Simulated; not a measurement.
# CH5 (doublet): inputs that go wrong at distance C1–H5 along a hydrogen transfer = 1.459 Å

1 input is run for CH5 (doublet) as typed; the log has to tell whether the result can be used and what must change.

Computed with an electronic-structure code, Gaussian basis. Level: the settings change from run to run.

**1. The system**

The geometry derives from fragments relaxed apart (PBE0/def2-TZVP) and kept rigid, so it is no stationary point. A hydrogen atom is moved between rigid fragments.

6 atoms, charge 0, spin multiplicity 2.

Atoms are counted from 1 here; the program's logs count them from 0.

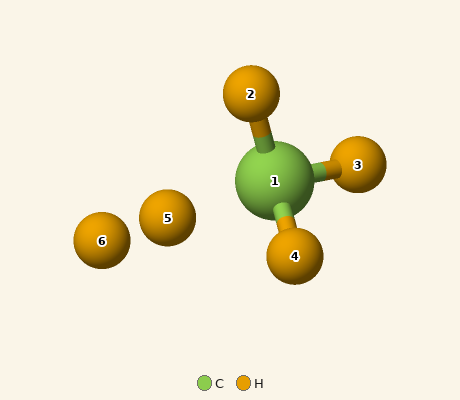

The geometry (carbon green, hydrogen amber); atoms are numbered from 1 in the order of the file.

Coordinates:

```
C    -0.16087    0.00000    0.00000
H    -0.52408    1.02730    0.00000
H    -0.52408   -0.51365    0.88967
H    -0.52408   -0.51365   -0.88967
H     1.29812    0.00000    0.00000
H     2.19112    0.00000    0.00000
```

**2. Input 1**

Input file in.yaml:

```yaml
crystal:
  periodic: [false, false, false]
  atoms:
    - {symbol: C, position_ang: [-0.224081, 1.027301, 0.050000]}
    - {symbol: H, position_ang: [-0.524081, 1.027301, 0.000000]}
    - {symbol: H, position_ang: [-0.524081, -0.513650, 0.889668]}
    - {symbol: H, position_ang: [-0.524081, -0.513650, -0.889669]}
    - {symbol: H, position_ang: [1.298125, 0.000000, 0.000000]}
    - {symbol: H, position_ang: [2.191125, 0.000000, 0.000000]}
basis:
  gaussian: {orbitals: 6-31G, point_charges: [{charge: -0.50, position_ang: [5.487, -0.079, -0.412]}]}
magnetization: {spin_polarized: false, initial_magnetization: 1}
correlation: {active_space: {window: {electrons: 5, orbitals: 6}, fixed_orbitals: true}}
output: {forces: true}
```

The run is started by

```console
$ dft run in.yaml --threads 1 --pin off --events-out ev --progress --plain --max-ram 2393MiB
```

Output (excerpt; [...] marks lines left out):

```text
Functional definition: HF
  name "HF"
  cite "Fock, Z. Phys. 61, 126 (1930) doi:10.1007/BF01340294"
  parent pbe
[...]
286 factors; integrals over basis functions are off by at most 8.2e-4 eV
[...]
a density is far from that of the atoms, so the factors are made again for it
300 factors; integrals over basis functions are off by at most 1.2e-4 eV
[...]
mean field -1002.94159535 eV, -36.8574238108 hartree, gradient 1.5e-6 eV, S^2 0.750000; 5 other end points of the search recorded, 0 dependent functions left out
reference -1002.94159535 eV, -36.8574238108 hartree; 6, 5 occupied and 13, 14 virtual orbitals, 300 factors
state -1004.48248984 eV, -36.9140506388 hartree
[...]
Total energy: -1004.48248984 eV, -36.9140506388 hartree
Atom 0 at    -0.224081     1.027301     0.050000 Å, force   622.286766    -3.528156   106.822344 eV/Å
Atom 1 at    -0.524081     1.027301     0.000000 Å, force  -624.115286     1.850260  -105.919860 eV/Å
Atom 2 at    -0.524081    -0.513650     0.889668 Å, force     0.332215     1.799347    -1.463170 eV/Å
Atom 3 at    -0.524081    -0.513650    -0.889669 Å, force    -0.068841     0.178414     0.799006 eV/Å
Atom 4 at     1.298125     0.000000     0.000000 Å, force     4.528873     0.132136    -0.093892 eV/Å
Atom 5 at     2.191125     0.000000     0.000000 Å, force    -3.018297    -0.423690    -0.133869 eV/Å
Dipole moment:    -0.600594    -0.051531    -0.092747 e Å
```

Run time: 0.27 s. Hardware: 1 thread of Intel Xeon 6975P-C, shared host.

Diagnosis: The run converged, which proves nothing about the input. One atom lies on top of another. The shortest distance is 0.30 Å, against 0.89 Å in the geometry of step 1. Its energy belongs to another geometry. To mend it, restore its position.

**3. Summary**

| input | level | ended | cause | time |
| --- | --- | --- | --- | --- |
| 1 | CASCI(5,6)/6-31G | converged | one atom lies on top of another | 0.27 s |

1 converged. The input that converges on a wrong geometry or spin is the dangerous one: no error points at it, so geometry and ⟨S²⟩ have to be checked.
